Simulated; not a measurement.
# KI: vibrational heat capacity

KI (space group Pm3̄m, No. 221), a = 4.121 Å. The phonons behind the curve were computed with LDA by linear response on a 4 × 4 × 4 mesh of wavevectors (a plane-wave cutoff of 420 eV and 8 × 8 × 8 k-points), at the computed lattice constants.

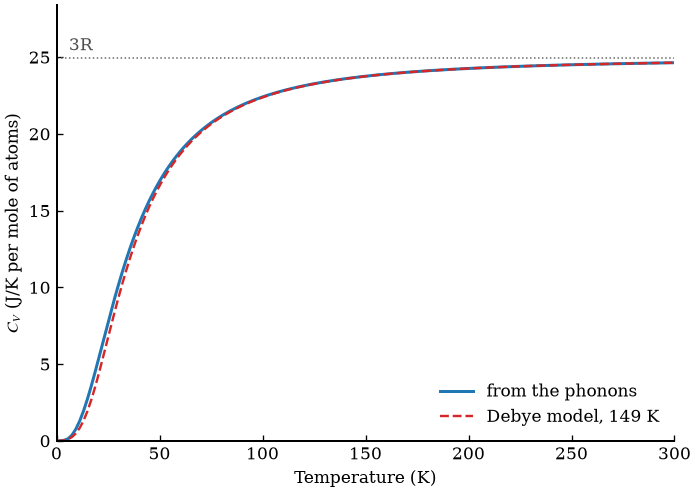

At 300 K the heat capacity is 24.6 J/K per mole of atoms, 99 % of the classical 3R = 24.9. It passes half of the classical value at 35 K. The highest phonon frequency is 138 cm⁻¹, which corresponds to 198 K: far below that temperature the stiffest modes are hardly excited. The dashed line is a Debye model with 149 K, taken from the second moment of the spectrum. It departs most near 22 K, where it is 1.0 J/K lower than the sum over the computed modes. The calculation is harmonic and at constant volume, so a measured heat capacity at constant pressure lies somewhat higher at high temperature.

This is not the usual form of KI, which has the space group Fm3̄m.

The run (DFPT phonons, LDA, KI, 2 atoms, k-mesh 8×8×8, cutoff 420 eV, q-mesh 4×4×4) took 2.7 min on 4 threads of Arm Neoverse V1, shared host.
